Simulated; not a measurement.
## Charge state −2 of Li_B in BAs (F-43m)

How does the lattice of BAs (F-43m) respond to Li_B at charge −2, and which states lie at the filling edge? The model is a cell of 64 host atoms with 1 B taken out and 1 Li put in.

Method: plane-wave PAW DFT, PBE; relaxation and single points of a defect supercell at fixed charge in a uniform background.

## (1) Set-up

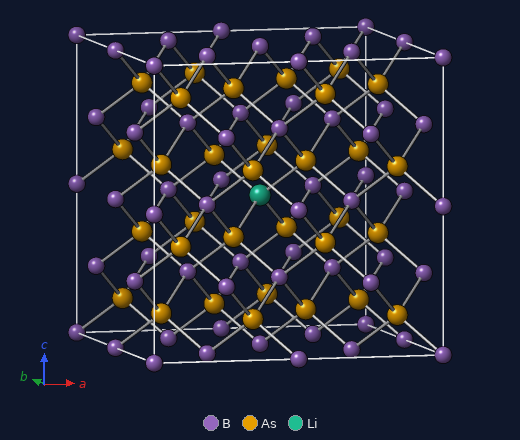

The starting structure, seen slightly off an axis (boron purple, arsenic orange, lithium teal). Bonds to atoms that aren't drawn are left out. Some periodic images of atoms are drawn too.

The cell holds 64 atoms: 31 B, 32 As and 1 Li. Its edges and angles: a = 9.619 Å, b = 9.619 Å, c = 9.619 Å, α = 90.0°, β = 90.0°, γ = 90.0°. It derives from BAs (space group F-43m). Nearest the centre at fractional (0.500, 0.500, 0.500): Li57 at 0.00 Å, As8 at 2.08 Å, As46 at 2.08 Å, As31 at 2.08 Å, As53 at 2.08 Å, B58 at 3.40 Å, B60 at 3.40 Å, B59 at 3.40 Å. The cell carries charge −2.

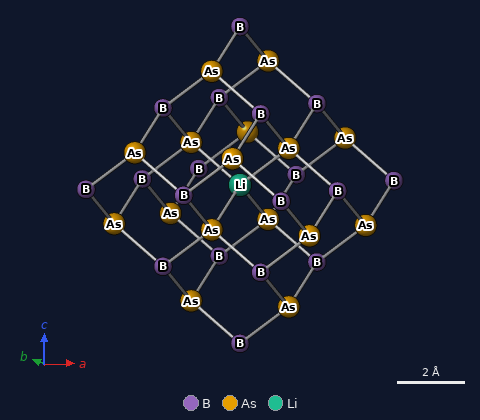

The atoms within 5 Å of the centre.

As a file:

```xyz
64
Lattice="9.6186 0.0000 0.0000 0.0000 0.0000 -9.6186 0.0000 9.6186 0.0000" Properties=species:S:1:pos:R:3 pbc="T T T"
B     0.0000    0.0000    0.0000
B     0.0000    2.4047   -2.4047
B     2.4047    2.4047    0.0000
B     2.4047    0.0000   -2.4047
As    1.2023    3.6070   -1.2023
As    1.2023    1.2023   -3.6070
As    3.6070    1.2023   -1.2023
As    3.6070    3.6070   -3.6070
B     0.0000    4.8093    0.0000
B     0.0000    7.2140   -2.4047
B     2.4047    7.2140    0.0000
B     2.4047    4.8093   -2.4047
As    1.2023    8.4163   -1.2023
As    1.2023    6.0116   -3.6070
As    3.6070    6.0116   -1.2023
As    3.6070    8.4163   -3.6070
B     0.0000    0.0000   -4.8093
B     0.0000    2.4047   -7.2140
B     2.4047    2.4047   -4.8093
B     2.4047    0.0000   -7.2140
As    1.2023    3.6070   -6.0116
As    1.2023    1.2023   -8.4163
As    3.6070    1.2023   -6.0116
As    3.6070    3.6070   -8.4163
B     0.0000    4.8093   -4.8093
B     0.0000    7.2140   -7.2140
B     2.4047    7.2140   -4.8093
B     2.4047    4.8093   -7.2140
As    1.2023    8.4163   -6.0116
As    1.2023    6.0116   -8.4163
As    3.6070    6.0116   -6.0116
As    3.6070    8.4163   -8.4163
B     4.8093    0.0000    0.0000
B     4.8093    2.4047   -2.4047
B     7.2140    2.4047    0.0000
B     7.2140    0.0000   -2.4047
As    6.0116    3.6070   -1.2023
As    6.0116    1.2023   -3.6070
As    8.4163    1.2023   -1.2023
As    8.4163    3.6070   -3.6070
B     4.8093    4.8093    0.0000
B     4.8093    7.2140   -2.4047
B     7.2140    7.2140    0.0000
B     7.2140    4.8093   -2.4047
As    6.0116    8.4163   -1.2023
As    6.0116    6.0116   -3.6070
As    8.4163    6.0116   -1.2023
As    8.4163    8.4163   -3.6070
B     4.8093    0.0000   -4.8093
B     4.8093    2.4047   -7.2140
B     7.2140    2.4047   -4.8093
B     7.2140    0.0000   -7.2140
As    6.0116    3.6070   -6.0116
As    6.0116    1.2023   -8.4163
As    8.4163    1.2023   -6.0116
As    8.4163    3.6070   -8.4163
Li    4.8093    4.8093   -4.8093
B     4.8093    7.2140   -7.2140
B     7.2140    7.2140   -4.8093
B     7.2140    4.8093   -7.2140
As    6.0116    8.4163   -6.0116
As    6.0116    6.0116   -8.4163
As    8.4163    6.0116   -6.0116
As    8.4163    8.4163   -8.4163
```

Screening for the image-charge correction: ε∞ = 9.86, ε0 = 9.94, from a response run on this crystal (DFPT, PBE) at that run's own cell.

The cell's shortest repeat is 9.6 Å.

## (2) Relaxing the atoms, PBE

Random displacements of about 0.03 Å break the site symmetry at the start, so that the relaxation can reach a distorted minimum if there is one. Forces are taken at the zone centre alone. The cell holds 2 electrons more than the neutral one, with a uniform background that keeps it neutral on the whole.

The input, qm2.relax_smeared/input.yaml:

```yaml
crystal:
  lattice:
    - [4.80930556, 0.0, 0.0]
    - [0.0, 0.0, -4.80930556]
    - [0.0, 4.80930556, 0.0]
  atoms:
    - { symbol: B, position: [0.0, 0.0, 0.0] }
    - { symbol: B, position: [0.0, 0.5, 0.5] }
    - { symbol: B, position: [0.5, 0.0, 0.5] }
    - { symbol: B, position: [0.5, 0.5, 0.0] }
    - { symbol: As, position: [0.25, 0.25, 0.75] }
    - { symbol: As, position: [0.25, 0.75, 0.25] }
    - { symbol: As, position: [0.75, 0.25, 0.25] }
    - { symbol: As, position: [0.75, 0.75, 0.75] }
  supercell: [2, 2, 2]
  defects: [{ substitution: { at: 56, symbol: Li } }]
total_charge: -2
basis:
  ecutwfc: 420
  xc_grid: 2
hamiltonian:
  xc: pbe
  pseudopotentials: { kind: paw, paw: { folder: soft_1 } }
kpoints:
  mp_grid: { grid: [1, 1, 1] }
scf:
  occupations: { method: fermi_dirac, width: 0.01 }
  max_iter: 80
output:
  forces: true
  charged_corrections: { epsilon: 9.86, static_epsilon: 9.94 }
relax:
  f_tol: 0.008
  max_steps: 80
  random_displacement: { amplitude: 0.03, seed: 5 }
checkpoint:
  write: "../qm2.relax_smeared.run"
  compress: false
  write_wavefunctions: true
  write_every: 100000
```

Launch:

```
> dft run input.yaml --threads 4 --pin off --max-ram 7536MiB --backend cpu --events-out ev --progress --plain --runs-dir out
```

Numbers of over 12 decimals in the logs are rounded to 6 here.

What it wrote:

```text
[... repeated set-up lines and file paths are left out, and long positions are rounded to six places ...]
Engine: dft, aarch64-unknown-linux-gnu
Pseudopotentials: kind: paw
Pseudopotential: B, paw, valence charge 3, recommended cutoff 420 eV (normal), soft_1/B.paw
Pseudopotential: As, paw, valence charge 15, recommended cutoff 420 eV (normal), soft_1/As.paw
Pseudopotential: Li, paw, valence charge 3, recommended cutoff 420 eV (normal), soft_1/Li.paw
Functional definition: PBE
  parameter kappa = 0.804
  parameter beta = 0.066725
  exchange = pbe_x(kappa = kappa, mu = beta*pi^2/3)
  correlation = pbe_c(beta = beta)
Crystal: 64 atoms, lattice volume = 889.892 Å³
Basis set: ecut = 420 eV, 17365 PW (Γ), exchange–correlation on 144×144×144 points (8 copies of the dense FFT grid, shifted against one another)
Bands: 353, of which v1, the nominal top of the filled ones, is band 289 counted from 1 (288 counted from 0)
Symmetry: 1 space group operations
k-points: 1
Non-local potential: B, projectors of the file, l = 0: 2, l = 1: 2, l = 2: 1
Non-local potential: As, projectors of the file, l = 0: 2, l = 1: 2, l = 2: 3, l = 3: 1
Non-local potential: Li, projectors of the file, l = 0: 3, l = 1: 2, l = 2: 1
PAW form: soft (Blöchl's): semilocal exchange-correlation on the pseudo side does not see the compensation charge
PAW one-centre angular grid: B, 110 points (default); XC on 64 Gauss nodes
PAW one-centre angular grid: As, 590 points (default); XC on 64 Gauss nodes
PAW one-centre angular grid: Li, 110 points (default); XC on 96 Gauss nodes
Initial density: superposition of atomic densities (chi_scale 0.1, normalization cell, long waves kept (reshape's long-wave potential 0.09 eV rms))
Initial wavefunctions: pseudopotential atomic-orbital guess
Functional: x = pbe(κ = 0.804, μ = 0.219515), c = pbe(β = 0.066725)
SCF iter   1: F=—  HF=-160430.283454 eV  |F-HF|=—  |Δ(HF+E_count)|=         —  Δρ=8.03e-2  dr2=8.41e1  ethr=3.10e-3  ⟨swp⟩=6.0  Hψ=1335  notcnv=0  defer=1
preconditioner: auto → Resta (q_TF=auto, 2.539 Å⁻¹)  ε∞=4.6  [insulator: Δε(μ)=1.735 eV  Ē_g=10.439 eV  σ=0.010 eV  W_gap=1.00  n_scr=250 (ndim 8)  ℏωp=19.9 eV  f_vac=0.000  D(μ)=0.00/eV (n_scr^D=0)  ε∞_Penn≈4.6]
SCF iter   2: F=—  HF=-160409.335273 eV  |F-HF|=—  |Δ(HF+E_count)|=    2.09e1  Δρ=3.53e-2  dr2=1.38e1  ethr=3.10e-3  ⟨swp⟩=3.0  Hψ=557  notcnv=0  defer=52
SCF iter   3: F=—  HF=-160405.928881 eV  |F-HF|=—  |Δ(HF+E_count)|=    3.41e0  Δρ=1.07e-2  dr2=1.11e0  ethr=2.39e-3  ⟨swp⟩=3.0  Hψ=418  notcnv=0  defer=52
SCF iter   4: F=—  HF=-160405.838489 eV  |F-HF|=—  |Δ(HF+E_count)|=   9.04e-2  Δρ=3.23e-3  dr2=1.31e-1  ethr=1.93e-4  ⟨swp⟩=3.0  Hψ=718  notcnv=0  defer=52
SCF iter   5: F=—  HF=-160405.827488 eV  |F-HF|=—  |Δ(HF+E_count)|=   1.10e-2  Δρ=1.23e-3  dr2=1.11e-2  ethr=2.26e-5  ⟨swp⟩=3.0  Hψ=606  notcnv=0  defer=52
SCF iter   6: F=—  HF=-160405.842683 eV  |F-HF|=—  |Δ(HF+E_count)|=   1.52e-2  Δρ=2.73e-4  dr2=5.69e-4  ethr=1.92e-6  ⟨swp⟩=4.0  Hψ=614  notcnv=0  defer=52
SCF iter   7: F=—  HF=-160405.843170 eV  |F-HF|=—  |Δ(HF+E_count)|=   4.86e-4  Δρ=5.60e-5  dr2=3.99e-5  ethr=9.84e-8  ⟨swp⟩=2.0  Hψ=598  notcnv=0  defer=52
SCF iter   8: F=—  HF=-160405.843203 eV  |F-HF|=—  |Δ(HF+E_count)|=   3.34e-5  Δρ=1.77e-5  dr2=3.73e-6  ethr=6.90e-9  ⟨swp⟩=2.0  Hψ=589  notcnv=0  defer=52
SCF iter   9: F=-160405.843206 eV  HF=-160405.843206 eV  |F-HF|=6.63e-8  |Δ(HF+E_count)|=   2.52e-6  Δρ=5.56e-6  dr2=2.86e-7  ethr=2.77e-10  ⟨swp⟩=5.0  Hψ=1241  notcnv=0
SCF 1 converged in 9 iterations: F = -160405.843206 eV  dr2 = 2.86e-7
  greatest PAW one-centre occupation: 1.001 electrons in one spin orbital (limit 2), on the Li atom at site 56 (counted from 0), in its partial waves of l = 0
relax step   1: F+E_penalty+E_count = -160405.84320564 eV  Δ(F+E_penalty+E_count) = +0.000e0 eV  max|allowed force component| = 1.501e0 eV/Å  Δτ_max = 0.0000 Å  (9 SCF iters, dr2 threshold 1.60e-6 eV, accepted)
[... the SCF cycles and remarks between the steps are left out from here to the last step ...]
relax step   2: F+E_penalty+E_count = -160406.71783024 eV  Δ(F+E_penalty+E_count) = -8.746e-1 eV  max|allowed force component| = 5.388e-1 eV/Å  Δτ_max = 0.1095 Å  (5 SCF iters, dr2 threshold 1.00e-4 eV, accepted)
relax step   3: F+E_penalty+E_count = -160406.95403428 eV  Δ(F+E_penalty+E_count) = -2.362e-1 eV  max|allowed force component| = 5.186e-2 eV/Å  Δτ_max = 0.0485 Å  (5 SCF iters, dr2 threshold 1.81e-5 eV, accepted)
relax step   4: F+E_penalty+E_count = -160406.95473329 eV  Δ(F+E_penalty+E_count) = -6.990e-4 eV  max|allowed force component| = 4.784e-2 eV/Å  Δτ_max = 0.0106 Å  (6 SCF iters, dr2 threshold 1.68e-7 eV, accepted)
relax step   5: F+E_penalty+E_count = -160406.95642835 eV  Δ(F+E_penalty+E_count) = -1.695e-3 eV  max|allowed force component| = 1.111e-3 eV/Å  Δτ_max = 0.0035 Å  (5 SCF iters, dr2 threshold 1.43e-7 eV, accepted)
iter 1 solved again at ethr=1.24e-11 eV; its pass at ethr=3.10e-3 eV (dr2=7.18e-8 eV) is discarded
SCF iter   1: F=—  HF=-160406.957137 eV  |F-HF|=—  |Δ(HF+E_count)|=         —  Δρ=2.34e-6  dr2=7.15e-8  ethr=1.24e-11  ⟨swp⟩=1.0  Hψ=979  notcnv=0  defer=52
SCF iter   2: F=—  HF=-160406.956428 eV  |F-HF|=—  |Δ(HF+E_count)|=   7.08e-4  Δρ=1.36e-6  dr2=2.14e-8  ethr=1.11e-11  ⟨swp⟩=3.0  Hψ=1394  notcnv=0
SCF iter   3: F=-160406.956428 eV  HF=-160406.956428 eV  |F-HF|=4.69e-9  |Δ(HF+E_count)|=   7.65e-9  Δρ=8.95e-7  dr2=9.49e-9  ethr=3.70e-12  ⟨swp⟩=2.0  Hψ=946  notcnv=0
SCF 6 converged in 3 iterations: F = -160406.956428 eV  dr2 = 9.49e-9
relax step   6: F+E_penalty+E_count = -160406.95642844 eV  Δ(F+E_penalty+E_count) = -8.548e-8 eV  max|allowed force component| = 1.111e-3 eV/Å  Δτ_max = 0.0000 Å  (3 SCF iters, accepted)
NSCF: frozen V_eff on 1 k-points
the band table was solved once a step of the walk had ended and its energy, with any forces and stress, was formed, with the checks that follow a solve (1261 applications of the Hamiltonian). They found nothing against the state; [...]
SCF converged after 3 iterations
Free energy (F): -160406.956428 eV
Harris-Foulkes:  -160406.956428 eV  (|F-HF|=4.69e-9)
Internal energy: -160406.956428 eV  (E = F + TS)
E sigma→0 (E₀):  -160406.956428 eV
Fermi energy:    11.220301 eV
--- Per-component energies (eV) ---
  E_band       = -7157.178201
  E_kinetic    = 4715.030044
  E_local      = -63324.330981  (includes V_loc(G=0)·N_el)
  E_nonlocal   = -12328.625655
  E_hartree    = 35557.878045
  E_xc         = -3303.252295
  E_vxc        = -3602.906913  (∫ρ·V_xc dr)
  E_paw        = -66903.067254  (= ΣΔE_a)
  E_vpaw       = -3732.102175  (= ΣTr[D̂ρ^β])
  E_aug_tail   = 0.000107  (compensation charges beyond the density's cutoff)
  E_ewald      = -54820.588440
  E_smearing   = -0.000000  (= −TS)
  E_closure    = -0.000000  (closes the sum)
  E_deformation_potential = -33.287420  (in the stress; not in F)
  Σ components = -160406.956428   (vs F -160406.956428, Δ=0.00e0)
--- Forces (eV/Å), atoms counted from 1 ---
  atom   1  B      0.00053434     0.00022388     0.00001863
  atom   2  B      0.00002338     0.00039063     0.00014155
  [... 5 atoms left out ...]
  atom   8  As    -0.00051922     0.00009533    -0.00069743
  [... 3 atoms left out ...]
  atom  12  B     -0.00054715    -0.00090530     0.00002817
  [... 6 atoms left out ...]
  atom  19  B     -0.00010004     0.00018660     0.00102066
  [... 7 atoms left out ...]
  atom  27  B      0.00003373    -0.00022375     0.00030061
  [... 3 atoms left out ...]
  atom  31  As    -0.00046673     0.00036524    -0.00059192
  [... 10 atoms left out ...]
  atom  42  B     -0.00000069     0.00015174     0.00032029
  [... 1 atom left out ...]
  atom  44  B     -0.00047807     0.00040652     0.00024373
  [... 1 atom left out ...]
  atom  46  As    -0.00055983    -0.00069834    -0.00022262
  [... 6 atoms left out ...]
  atom  53  As     0.00056559    -0.00055018     0.00046657
  [... 3 atoms left out ...]
  atom  57  Li    -0.00027779    -0.00020047    -0.00050282
  [... 7 atoms left out ...]
  max |Σ_I F_I| component: 7.51e-6 eV/Å
--- Charged-cell corrections in eV (Makov–Payne, q = -2.000 e, ε = 9.940) ---
  F (periodic)     = -160406.956428  (uncorrected; the corrections below are reported, never added to it)
  E_corr1          = +0.854649  (monopole, q²α_M/2εL)
  F Makov-Payne    = -160406.101779  (F + E_corr1; no measured alignment; for a localised charge, not one spread in a band: unchecked)
  no potential alignment in this run, which stands beside a crystal: run the host's input off dft write-host-input, and read the two finished runs by dft place-levels (neither reads a slab, a wire or a sheet, whose cell leaves a vacuum)
--- Band table (eV) ---
  k-point 0: bands = ["-33.4565", "-25.6228", "-25.6187", "-25.6187", [... 345 left out ...] "16.3652", "16.3653", "16.4136", "16.4137"]
--- Relaxed structure (6 steps of the walk, 6 accepted, 0 SCFs on fresh bases) ---
  F+E_penalty+E_count = -160406.95642844 eV   max|allowed force component| = 1.111e-3 eV/Å
  atoms:
    - { symbol: B, position: [0.000104, 0.000315, 2.0798385926822593e-5] }
    - { symbol: B, position: [-7.601006780411275e-5, 0.250648, 0.250347] }
    [... 5 atoms left out ...]
    - { symbol: As, position: [0.367465, 0.367651, 0.367367] }
    [... 3 atoms left out ...]
    - { symbol: B, position: [0.247682, 0.247885, 0.496948] }
    [... 6 atoms left out ...]
    - { symbol: B, position: [0.247687, 0.497238, 0.247596] }
    [... 7 atoms left out ...]
    - { symbol: B, position: [0.247683, 0.503413, 0.752458] }
    [... 3 atoms left out ...]
    - { symbol: As, position: [0.367479, 0.632959, 0.632664] }
    [... 10 atoms left out ...]
    - { symbol: B, position: [0.503194, 0.247885, 0.752461] }
    [... 1 atom left out ...]
    - { symbol: B, position: [0.752553, 0.247883, 0.503106] }
    [... 1 atom left out ...]
    - { symbol: As, position: [0.632786, 0.367649, 0.632695] }
    [... 6 atoms left out ...]
    - { symbol: As, position: [0.632746, 0.632968, 0.367383] }
    [... 3 atoms left out ...]
    - { symbol: Li, position: [0.500129, 0.500276, 0.500034] }
    [... 7 atoms left out ...]
```

Wall time 36 s (4 threads of Arm Neoverse V2, shared host); peak memory 1.3 GiB.

The steps of the relaxation:

```
step  energy less that of the first step (eV)  largest force component (eV/Å)
   1                                   0.0000                          1.5007
   2                                  -0.8746                          0.5388
   3                                  -1.1108                          0.0519
   4                                  -1.1115                          0.0478
   5                                  -1.1132                          0.0011
   6                                  -1.1132                          0.0011
```

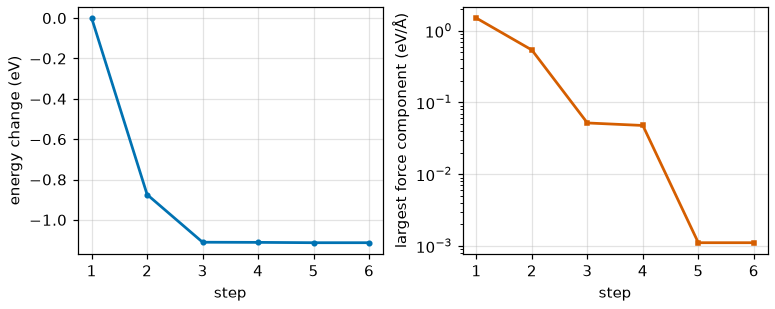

Energy and largest force along the relaxation.

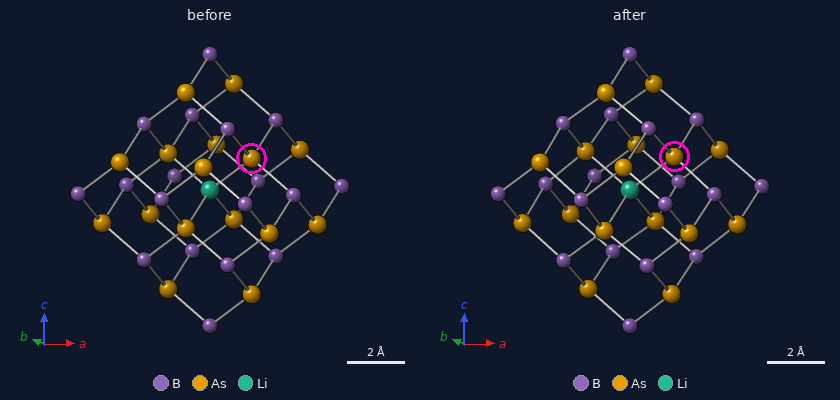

Before and after: the atoms that start within 5 Å of the centre. As46, which moves most, is ringed if it is among them.

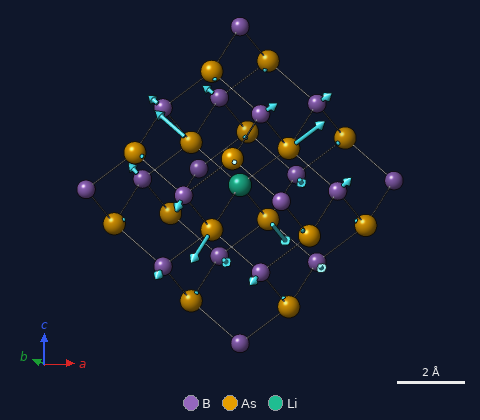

Displacements in the relaxation from the typed sites near the centre, exaggerated, the mean shift taken out; the longest in the cell stands for 0.13 Å.

The atoms that moved most (Å, from the sites as typed, ahead of the random displacement, the mean shift of all atoms taken out):

| atom | dx | dy | dz | length |
| --- | --- | --- | --- | --- |
| As46 | 0.074 | 0.074 | 0.074 | 0.128 |
| As8 | -0.074 | -0.074 | 0.074 | 0.128 |
| As53 | 0.073 | -0.074 | -0.074 | 0.127 |
| As31 | -0.073 | 0.073 | -0.074 | 0.127 |
| B27 | -0.023 | 0.023 | -0.030 | 0.045 |
| B28 | -0.023 | 0.030 | -0.023 | 0.044 |
| B34 | -0.030 | -0.023 | 0.023 | 0.044 |
| B58 | -0.030 | 0.023 | -0.023 | 0.044 |

The largest force component ends at 0.0011 eV/Å, within the tolerance of 0.008 eV/Å. The energy fell by 1.11 eV, counted from the randomly displaced start.

Neighbours of Li57 at the end:

| atom | distance (Å) |
| --- | --- |
| As46 | 2.210 |
| As8 | 2.210 |
| As53 | 2.210 |
| As31 | 2.210 |
| B42 | 3.434 |
| B44 | 3.434 |
| B12 | 3.434 |
| B59 | 3.434 |
| B34 | 3.434 |
| B51 | 3.434 |
| B27 | 3.434 |
| B19 | 3.434 |
| B60 | 3.434 |
| B58 | 3.434 |
| B50 | 3.434 |
| B28 | 3.434 |

[end of part 1 of 2]

[Logs are printed without paths, hosts, clocks, repeated set-up lines and the standing remarks that a program may print on its own settings, such as how far it seeks lower states.]

[Hosts, paths, dates, database ids (printed as entryN), source tags and the programs' standing remarks are cut or masked in the printed files.]

[A defect's name tells the site on which it was built; relaxed atoms can leave that site.]

[For some hosts the program warned that the k-mesh of the response run may be too coarse for force constants and the static dielectric constant; such warnings are not shown here.]
